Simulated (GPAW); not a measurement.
System: CoIr, space group P-6m2 (No. 187).

The given structure:
```cif
data_structure
_symmetry_space_group_name_H-M 'P 1'
_symmetry_Int_Tables_number 1
_cell_length_a 2.6746
_cell_length_b 2.6746
_cell_length_c 4.1025
_cell_angle_alpha 90.000
_cell_angle_beta 90.000
_cell_angle_gamma 120.000
_cell_volume 25.42
loop_
_atom_site_label
_atom_site_type_symbol
_atom_site_fract_x
_atom_site_fract_y
_atom_site_fract_z
_atom_site_occupancy
Ir1 Ir 0.66667 0.33333 0.50000 1
Co1 Co 0.00000 0.00000 0.00000 1
```

Method: PAW DFT in plane waves, on a grid or in atomic orbitals, collinear spins; energies at scaled volumes of the given cell, shape and fractions fixed, counted from the fit's minimum, third-order Birch-Murnaghan fit (GPAW 26.7.0). Level: r2SCAN, collinear spin.

- k mesh: 8×8×4
- occupations: Fermi–Dirac
- smearing width: 0.05 eV
- potentials: GPAW PAW data sets (gpaw data 1.2.1)
- wave cutoff: 600 eV
- program settings: basis pw

Describe the result: the energy, pressure and cell moment against volume. The volume takes the values 11.95, 12.20, 12.45, 12.71, 12.96, 13.22, 13.47 Å³/atom.

A third-order Birch–Murnaghan fit gives V0 = 12.92 Å³/atom, B0 = 272 GPa and B′ = 4.6. The energy is 71.69 meV/atom at volume 11.95 Å³/atom and 18.64 meV/atom at 13.47 Å³/atom; the lowest computed point is at volume 12.96 Å³/atom (0.13 meV/atom), and no other minimum shows. The pressure falls from 24.69 GPa at volume 11.95 Å³/atom to −11.02 GPa at 13.47 Å³/atom, and changes sign near 12.89 Å³/atom. The cell moment rises from 2.33 μB at volume 11.95 Å³/atom to 2.59 μB at 13.47 Å³/atom.

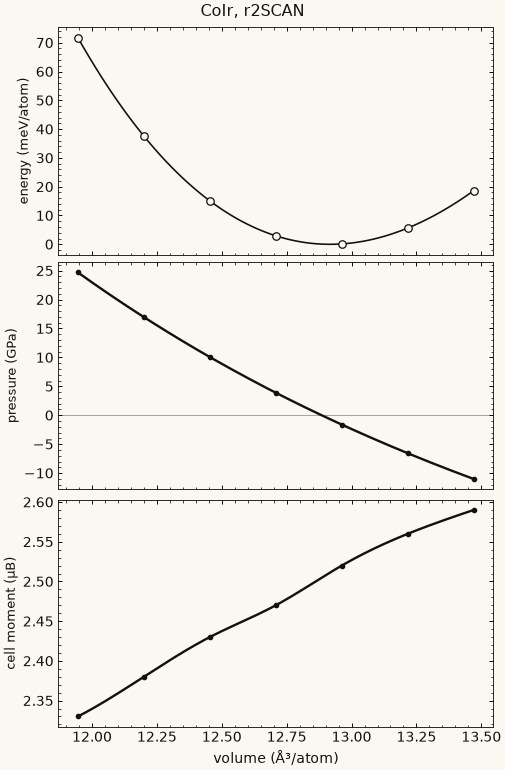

Limits of the calculation: coarse k mesh; the fit and the printed pressures don't fully agree, or the minimum lies near the end of the range; shape and atomic fractions are frozen while scaling, which makes layered, chain and framework solids too stiff.

Cost: the r2SCAN equation of state behind this (2 atoms in its input) took 3.6 min of wall time on 4 MPI ranks of AMD EPYC 7R43 (Zen 3). The host was shared, so the time is rough.
